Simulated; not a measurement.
# Optical spectrum of BeS, level by level

How far do the settings move the optical read-outs of BeS? The cell comes from an older database entry, whose edges can differ from later determinations, mostly by under a per cent.

Main program and level: unnamed code; DFT, PBE, plane-wave PAW, default files, scalar-relativistic, independent-particle optical response without local fields.

The database entry behind the starting cell differs from later determinations by our own check (0.1 to 0.3 % short, probably kX units), so it need not match the best structure at ambient conditions.

## (1) Set-up

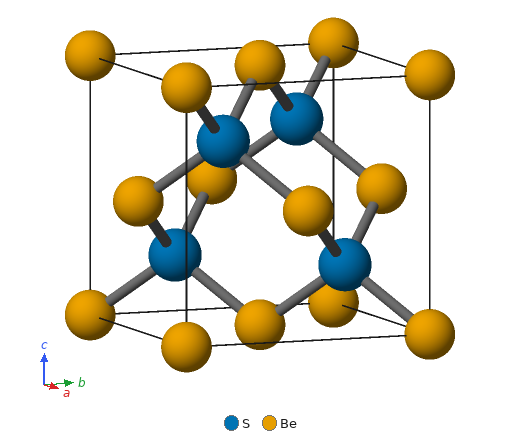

The starting structure, seen slightly off an axis (sulfur blue, beryllium orange). This picture shows the conventional cell, with its axes. Bonds to atoms that aren't drawn are left out. Some periodic images of atoms are drawn too.

## (2) Spectrum

With the density converged, the vertical transitions are summed over the zone.

Input file input.yaml:

```yaml
crystal:
  lattice:
    - [0.0, 2.425, 2.425]
    - [2.425, 0.0, 2.425]
    - [2.425, 2.425, 0.0]
  atoms:
    - { symbol: S, position: [0.75, 0.75, 0.75] }
    - { symbol: Be, position: [0.0, 0.0, 0.0] }
kpoints:
  mp_grid: { grid: [8, 8, 8] }
scf:
  occupations: { method: fixed }
hamiltonian:
  xc: pbe
  pseudopotentials: { kind: paw }
output:
  optics:
    e_range: [0, 20]
    de: 0.05
    sigma: 0.15
    nscf_kmesh: { grid: [11, 11, 11] }
    bands: auto
```

Run with:

```console
> dft run input.yaml --threads 2 --pin off --max-ram 5120MiB --backend cpu --events-out ev --progress --plain --runs-dir out
```

Numbers of over 12 decimals in the logs are rounded to 6 here.

What it wrote:

```text
[...]
Crystal: 2 atoms, lattice volume = 28.521 Å³
Basis set: ecut = 420 eV, 537 PW (Γ)
Bands: 8, of which v1, the nominal top of the filled ones, is band 4 counted from 1 (3 counted from 0)
[...]
Space group: F-43m (ITA 216), of the structure as read, at distance tolerance 3.1e-5 Å
k-points: 29 of 512 (time reversal used)
[...]
preconditioner: auto → none  [insulator: Δε(μ)=3.109 eV  Ē_g=12.793 eV  n_scr=0 (ndim 8)  ℏωp=19.7 eV  f_vac=0.000  ε∞_Penn≈3.4]
[...]
SCF 1 converged in 8 iterations: F = -996.963261 eV  dr2 = 1.22e-12
[...]
SCF converged after 8 iterations
Free energy (F): -996.963261 eV
[...]
Fermi energy:    5.339949 eV
[...]
(head of the table of spectra)
# eps_inf(xx yy zz) = 5.724091 5.724091 5.724091
# eps_inf_bands = all
# eps_inf_summed_bands(xx yy zz) = 5.716398 5.716398 5.716398
# eps_inf_completed(xx yy zz) = 5.724091 5.724091 5.724091
# k_sum = mesh_cells
# eps2_relative_error = 0.0006
# eps_inf_relative_error = 0.0037
# f_sum_n_eff(xx yy zz) = 6.938947 6.938947 6.938947 of n_electrons = 8.000000
# f_sum_n_eff_momentum_only(xx yy zz) = 9.044831 9.044831 9.044831
# n_bands = 23
# n_bands_set_by = photon_energy
# valid_up_to_ev = 33.872050
# evaluated_top_ev = 50.550000
# all_electron_strengths = true
# band_completion = completed
# lanczos_steps = 6
# wanted_up_to_ev = 25.647861
# change_inside_cells = 0.0000 (estimated)
```

Elapsed: 9.3 s, on 2 threads of Arm Neoverse V1, shared host; peak memory 0.42 GiB.

Read-outs, printed or worked out from the files:

| Quantity | Value |
| --- | --- |
| electronic dielectric constant ε∞, mean over x, y and z (by symmetry where fewer were run) | 5.724 |
| absorption onset, first axis (α over 10⁴ cm⁻¹, or the direct gap if that lies higher) | 5.652 eV |
| main peak of Im epsilon, first axis | 6.943 eV |
| least direct gap on the mesh | 5.652 eV |
| bands summed | 23 |
| spectra valid up to | 33.87 eV |
| program's estimate of the k-sum error in Im epsilon | 0.06 % |
| electrons in the f-sum | 6.939 |

Table of Im ε, any direction by photon energy; read off at these points:

```csv
photon energy (eV),"Im ε, any direction"
5,0
6,9.21
7,24.5
8,10.9
9,6.18
10,3.51
11,2.25
12,1.89
13,1.54
14,1.00
15,0.800
16,0.583
17,0.471
18,0.384
19,0.317
20,0.352
```

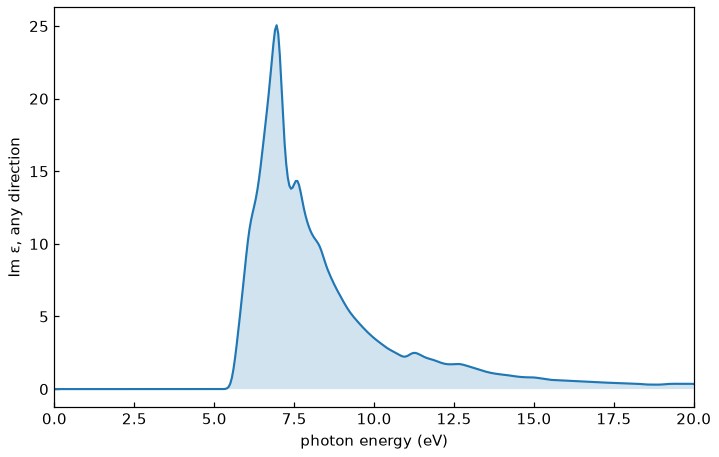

Im ε, any direction, plotted against photon energy.

The Im ε, any direction has its highest peak at 6.95 eV. 

## (3) Sum at the mesh points, shifted, 11×11×11

How good is the plain sum over mesh points?

Changes to input.yaml since step 2:

```diff
@@ -20,3 +20,4 @@
     sigma: 0.15
-    nscf_kmesh: { grid: [11, 11, 11] }
+    nscf_kmesh: { grid: [11, 11, 11], shift: [0.5, 0.5, 0.5] }
+    kdotp_interpolation: "off"
     bands: auto
```

What it wrote:

```text
[...]
Crystal: 2 atoms, lattice volume = 28.521 Å³
Basis set: ecut = 420 eV, 537 PW (Γ)
Bands: 8, of which v1, the nominal top of the filled ones, is band 4 counted from 1 (3 counted from 0)
[...]
k-points: 29 of 512 (time reversal used)
[...]
SCF 1 converged in 8 iterations: F = -996.963261 eV  dr2 = 1.22e-12
[...]
SCF converged after 8 iterations
Free energy (F): -996.963261 eV
[...]
Fermi energy:    5.339949 eV
[...]
(head of the table of spectra)
# eps_inf(xx yy zz) = 5.724753 5.724753 5.724753
# eps_inf_bands = all
# eps_inf_summed_bands(xx yy zz) = 5.717068 5.717068 5.717068
# eps_inf_completed(xx yy zz) = 5.724753 5.724753 5.724753
# k_sum = mesh_points (output.optics.kdotp_interpolation: off)
# eps_inf_relative_error = 0.0026
# f_sum_n_eff(xx yy zz) = 6.939953 6.939953 6.939953 of n_electrons = 8.000000
# f_sum_n_eff_momentum_only(xx yy zz) = 9.044721 9.044721 9.044721
# n_bands = 23
# n_bands_set_by = photon_energy
# valid_up_to_ev = 33.950897
# evaluated_top_ev = 50.450000
# all_electron_strengths = true
# band_completion = completed
# lanczos_steps = 6
# wanted_up_to_ev = 25.647861
```

Run time: 6.7 s. Hardware: 2 threads; peak memory 0.31 GiB; 13 s of CPU time.

Read-outs, printed or worked out from the files:

```
electronic dielectric constant ε∞, mean over x, y and z (by symmetry where fewer were run) : 5.725
least direct gap on the mesh                                                               : 5.634 eV
spectra valid up to                                                                        : 33.95 eV
electrons in the f-sum                                                                     : 6.940
```

The sum runs over mesh points 0.20 Å⁻¹ apart with no interpolation, so peaks are partly noise of the mesh and static values carry its error.

The runs together. Table of Im ε by photon energy; read off at these points:

```csv
photon energy (eV),base run,"sum at the mesh points, shifted, 11×11×11"
5,0,0
6,9.21,8.76
7,24.5,24.4
8,10.9,9.33
9,6.18,7.84
10,3.51,4.29
11,2.25,2.29
12,1.89,1.97
13,1.54,1.37
14,1.00,1.22
15,0.800,0.806
16,0.583,0.582
17,0.471,0.479
18,0.384,0.431
19,0.317,0.354
20,0.352,0.358
```

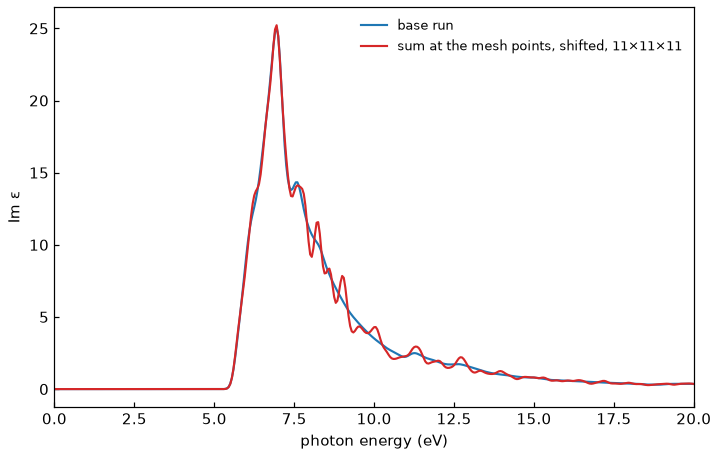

Im ε, plotted against photon energy.

ε∞ stays at 5.72 and the least direct gap goes from 5.65 to 5.63 eV, in 72 % of the base run's time.

## (4) Functional r2SCAN

The geometry of step 2 again, with the functional and the cutoff changed.

One rung up from the GGA: a meta-GGA.

This step: DFT, r2SCAN, plane-wave PAW, default files, scalar-relativistic, independent-particle optical response without local fields.

input.yaml, the sections that differ from step 3:

```yaml
hamiltonian:
  xc: r2scan
  pseudopotentials: { kind: paw }
output:
  optics:
    e_range: [0, 20]
    de: 0.05
    sigma: 0.15
    nscf_kmesh: { grid: [11, 11, 11] }
    bands: auto
# crystal, kpoints, scf: as in step 3
```

Total energies of two functionals don't compare. The cutoff isn't typed and follows the default for these files.

What it wrote:

```text
[...]
Crystal: 2 atoms, lattice volume = 28.521 Å³
Basis set: ecut = 500 eV, 725 PW (Γ), exchange–correlation on 108×108×108 points (64 copies of the dense FFT grid, shifted against one another)
Bands: 8, of which v1, the nominal top of the filled ones, is band 4 counted from 1 (3 counted from 0)
[...]
k-points: 29 of 512 (time reversal used)
[...]
SCF 1 converged in 7 iterations: F = -1001.594978 eV  dr2 = 5.93e-12
[...]
SCF converged after 7 iterations
Free energy (F): -1001.594978 eV
[...]
Fermi energy:    5.131041 eV
[...]
(head of the table of spectra)
# eps_inf(xx yy zz) = 5.219397 5.219397 5.219397
# eps_inf_bands = all
# eps_inf_summed_bands(xx yy zz) = 5.211817 5.211817 5.211817
# eps_inf_completed(xx yy zz) = 5.219397 5.219397 5.219397
# k_sum = mesh_cells
# eps2_relative_error = 0.0007
# eps_inf_relative_error = 0.0037
# f_sum_n_eff(xx yy zz) = 7.309210 7.309210 7.309210 of n_electrons = 8.000000
# f_sum_n_eff_momentum_only(xx yy zz) = 8.567421 8.567421 8.567421
# n_bands = 23
# n_bands_set_by = photon_energy
# valid_up_to_ev = 35.879889
# evaluated_top_ev = 53.150000
# all_electron_strengths = true
# band_completion = completed
# lanczos_steps = 7
# wanted_up_to_ev = 25.647861
# change_inside_cells = 0.0000 (estimated)
```

It took 16 s on 2 threads; peak memory 0.5 GiB.

This step gave:

```
electronic dielectric constant ε∞, mean over x, y and z (by symmetry where fewer were run) : 5.219
absorption onset, first axis (α over 10⁴ cm⁻¹, or the direct gap if that lies higher)      : 6.227 eV
main peak of Im epsilon, first axis                                                        : 7.548 eV
least direct gap on the mesh                                                               : 6.227 eV
spectra valid up to                                                                        : 35.88 eV
program's estimate of the k-sum error in Im epsilon                                        : 0.07 %
electrons in the f-sum                                                                     : 7.309
```

The Im ε has structure finer than the step of the table below, so its rows give means over 2 eV, whole bins alone (the curve runs from 0 to 20 eV). Peaks (eV: height): base run 7.0: 25.1; functional r2SCAN 7.5: 23.1.

The runs together. Im ε against photon energy; means over each step:

```csv
photon energy (eV),base run,functional r2SCAN
4,0,0
6,9.57,3.26
8,11.8,14.8
10,3.71,5.19
12,1.98,2.27
14,1.05,1.36
16,0.597,0.729
18,0.379,0.453
```

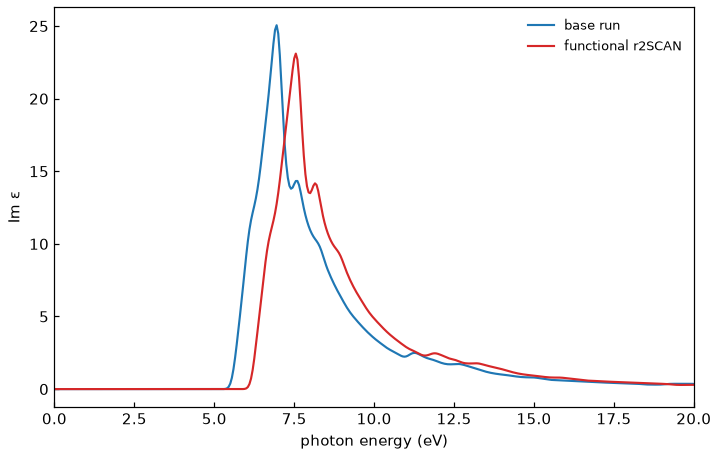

Im ε, plotted against photon energy.

ε∞ goes from 5.72 to 5.22, the least direct gap goes from 5.65 to 6.23 eV, the onset goes from 5.65 to 6.23 eV and the main peak goes from 6.94 to 7.55 eV, at 1.7 times the base run's time.

## (5) One more variant

In this try the input is made faulty on purpose, to show what that does.

This step: DFT, PBE, plane-wave PAW, default files, scalar-relativistic, independent-particle optical response without local fields.

Changes to input.yaml since step 4:

```diff
@@ -9,7 +9,8 @@
 kpoints:
-  mp_grid: { grid: [8, 8, 8] }
+  mp_grid: { grid: [8, 7, 9] }
 scf:
   occupations: { method: fixed }
+  max_iter: 100
 hamiltonian:
-  xc: r2scan
+  xc: pbe
   pseudopotentials: { kind: paw }
```

What it wrote:

```text
Warning: crystal.symmetry: narrowed to the stabiliser of the k-point mesh — unitary ops 24 → 1; excluded 23 operations that carry a point of the 8×7×9 mesh (shift [0, 0, 0]) off the mesh (the run samples exactly the mesh kpoints.mp_grid names, as under crystal.symmetry.detect: false, and its converged state has the mesh's symmetry, not the crystal's; ε∞, the Born charges and the force constants of a linear response (`dielectric:` by the response, `phonons.method: dfpt`) are averaged over those of the crystal's operations that the state keeps within a tolerance, where `mesh_tensors`, `unaveraged_element` or `gamma_mean_max_change_ev_ang2` stands beside them; [rest of the remark cut]
Engine: dft, aarch64-unknown-linux-gnu
Pseudopotentials: kind: paw
Pseudopotential: S, paw, valence charge 6, recommended cutoff 420 eV (normal), S.paw
Pseudopotential: Be, paw, valence charge 2, recommended cutoff 420 eV (normal), Be.paw
Functional definition: PBE
  parameter kappa = 0.804
  parameter beta = 0.066725
  exchange = pbe_x(kappa = kappa, mu = beta*pi^2/3)
  correlation = pbe_c(beta = beta)
Crystal: 2 atoms, lattice volume = 28.521 Å³
Basis set: ecut = 420 eV, 537 PW (Γ)
Bands: 8, of which v1, the nominal top of the filled ones, is band 4 counted from 1 (3 counted from 0)
Symmetry: 1 space group operations
k-points: 253 of 504 (time reversal used)
Non-local potential: S, projectors of the file, l = 0: 2, l = 1: 2, l = 2: 2
Non-local potential: Be, projectors of the file, l = 0: 2, l = 1: 2, l = 2: 1
PAW form: soft (Blöchl's): semilocal exchange-correlation on the pseudo side does not see the compensation charge
PAW one-centre angular grid: S, 110 points (default); XC on 64 Gauss nodes
PAW one-centre angular grid: Be, 110 points (default); XC on 64 Gauss nodes
Initial density: superposition of atomic densities (neutral atoms: chi_scale 0, normalization atom), corrected by the library's trained network
Initial wavefunctions: pseudopotential atomic-orbital guess
Functional: x = pbe(κ = 0.804, μ = 0.219515), c = pbe(β = 0.066725)
SCF iter   1: F=—  HF=-996.963722 eV  |F-HF|=—  |Δ(HF+E_count)|=         —  Δρ=7.57e-4  dr2=1.58e-4  ethr=1.77e-3  ⟨swp⟩=4.5  Hψ=14585  notcnv=0  defer=423
preconditioner: auto → none  [insulator: Δε(μ)=3.242 eV  Ē_g=12.788 eV  n_scr=0 (ndim 8)  ℏωp=19.7 eV  f_vac=0.000  ε∞_Penn≈3.4]
SCF iter   2: F=—  HF=-996.963242 eV  |F-HF|=—  |Δ(HF+E_count)|=   4.80e-4  Δρ=4.88e-4  dr2=6.65e-5  ethr=1.98e-6  ⟨swp⟩=2.2  Hψ=5490  notcnv=0  defer=494
SCF iter   3: F=—  HF=-996.963254 eV  |F-HF|=—  |Δ(HF+E_count)|=   1.21e-5  Δρ=1.73e-4  dr2=3.73e-6  ethr=8.32e-7  ⟨swp⟩=2.2  Hψ=2944  notcnv=0  defer=421
SCF iter   4: F=—  HF=-996.963285 eV  |F-HF|=—  |Δ(HF+E_count)|=   3.17e-5  Δρ=5.87e-5  dr2=6.91e-7  ethr=4.66e-8  ⟨swp⟩=2.2  Hψ=2999  notcnv=0  defer=50
SCF iter   5: F=—  HF=-996.963289 eV  |F-HF|=—  |Δ(HF+E_count)|=   3.81e-6  Δρ=1.40e-5  dr2=6.65e-8  ethr=8.63e-9  ⟨swp⟩=2.5  Hψ=2986  notcnv=0
SCF iter   6: F=—  HF=-996.963289 eV  |F-HF|=—  |Δ(HF+E_count)|=   1.95e-8  Δρ=2.14e-6  dr2=1.60e-9  ethr=8.31e-10  ⟨swp⟩=2.8  Hψ=3195  notcnv=0
SCF iter   7: F=—  HF=-996.963289 eV  |F-HF|=—  |Δ(HF+E_count)|=  3.36e-10  Δρ=2.26e-7  dr2=1.81e-11  ethr=2.01e-11  ⟨swp⟩=2.7  Hψ=3171  notcnv=0
SCF iter   8: F=-996.963289 eV  HF=-996.963289 eV  |F-HF|=6.82e-13  |Δ(HF+E_count)|=  6.14e-12  Δρ=6.27e-8  dr2=1.39e-12  ethr=1.00e-12  ⟨swp⟩=3.9  Hψ=8484  notcnv=0
SCF 1 converged in 8 iterations: F = -996.963289 eV  dr2 = 1.39e-12
[...]
NSCF: frozen V_eff on 666 k-points
```

Wall time 1.8 min (2 threads); peak memory 1.2 GiB.

The column dr2 measures how far the density is from self-consistency, as an energy; F and HF (Harris–Foulkes) agree once it is small.

The run was cut off at the time limit after its SCF cycle had converged; no result of it is taken.

The fault put into the input: a mesh that breaks the symmetry (kpoints.mp_grid.grid = [8, 7, 9]).

The base run's input doesn't have this fault.

## (6) All-electron LAPW

An all-electron basis checks the pseudopotential approximation; it sums at mesh points, without interpolation.

This step: DFT, PBE, all-electron LAPW, scalar-relativistic, independent-particle optical response without local fields.

Input file input.yaml:

```yaml
crystal:
  lattice:
    - [0.0, 2.425, 2.425]
    - [2.425, 0.0, 2.425]
    - [2.425, 2.425, 0.0]
  atoms:
    - { symbol: S, position: [0.75, 0.75, 0.75] }
    - { symbol: Be, position: [0.0, 0.0, 0.0] }
kpoints:
  mp_grid: { grid: [8, 8, 8] }
scf:
  occupations: { method: fixed }
hamiltonian:
  xc: pbe
  pseudopotentials: { kind: all_electron, lapw: {} }
output:
  optics:
    e_range: [0, 20]
    de: 0.05
    sigma: 0.15
    nscf_kmesh: { grid: [14, 14, 14] }
    bands: { spectra_wanted_up_to: 20 }
```

What it wrote:

```text
[...]
Crystal: 2 atoms, lattice volume = 28.521 Å³
Basis set: ecut = 270.392269 eV, 283 PW (Γ), exchange–correlation at level 2
Bands: 13, of which v1, the nominal top of the filled ones, is band 9 counted from 1 (8 counted from 0)
[...]
k-points: 29 of 512 (time reversal used)
[...]
SCF 1 converged in 8 iterations: F = -11266.724531 eV  dr2 = 5.89e-13
[...]
SCF converged after 8 iterations
Free energy (F): -11266.724531 eV
[...]
Fermi energy:    6.070894 eV
[...]
(head of the table of spectra)
# eps_inf(xx yy zz) = 5.718960 5.718960 5.718960
# eps_inf_bands = summed_not_served
# eps_inf_summed_bands(xx yy zz) = 5.718960 5.718960 5.718960
# eps_inf_relative_error = 0.0016
# f_sum_n_eff(xx yy zz) = 8.644534 8.644534 8.644534 of n_electrons = 18.000000
# n_bands = 27
# n_bands_set_by = photon_energy
# valid_up_to_ev = 32.148965
# evaluated_top_ev = 240.400000
```

Elapsed: 11 s, on 2 threads; peak memory 0.26 GiB; 22 s of CPU time.

Read-outs, printed or worked out from the files:

| Item | Value |
| --- | --- |
| electronic dielectric constant ε∞, mean over x, y and z (by symmetry where fewer were run) | 5.719 |
| least direct gap on the mesh | 5.653 eV |
| bands summed | 27 |
| spectra valid up to | 32.15 eV |
| electrons in the f-sum | 8.645 |

The sum runs over mesh points 0.16 Å⁻¹ apart with no interpolation, so peaks are partly noise of the mesh and static values carry its error.

The Im ε has structure finer than the step of the table below, so its rows give means over 2 eV, whole bins alone (the curve runs from 0 to 20 eV). Peaks (eV: height): base run 7.0: 25.1; all-electron LAPW 6.8: 23.5.

The runs together. Table of Im ε by photon energy; means over each step:

```csv
photon energy (eV),base run,all-electron LAPW
4,0,0
6,9.57,9.48
8,11.8,11.9
10,3.71,3.83
12,1.98,1.86
14,1.05,1.04
16,0.597,0.607
18,0.379,0.391
```

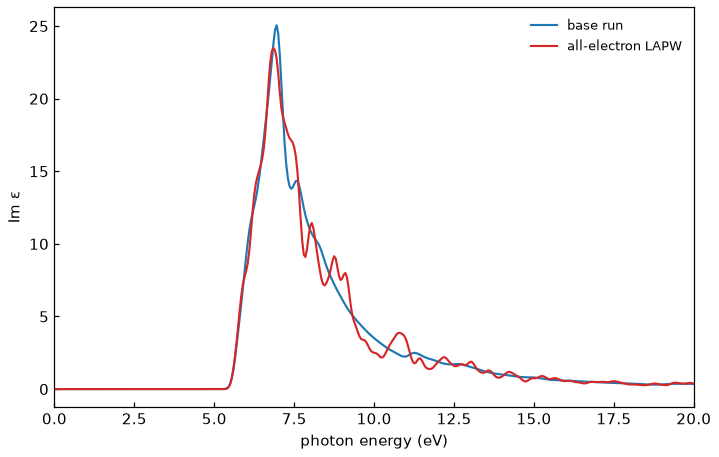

Im ε, plotted against photon energy.

ε∞ stays at 5.72 and the least direct gap stays at 5.65 eV, at about the same cost. This run lacks the estimate for the higher bands; the summed bands alone gave 5.72 in the other. Part of this change is the error of a sum at mesh points without interpolation, not the method.

(Part 1 of 2 ends here.)

[Logs are printed without paths, hosts, clocks, repeated set-up lines and the standing remarks that a program may print on its own settings, such as how far it seeks lower states.]

[Hosts, paths, dates, database ids (printed as entryN), source tags and the programs' standing remarks are cut or masked in the printed files.]
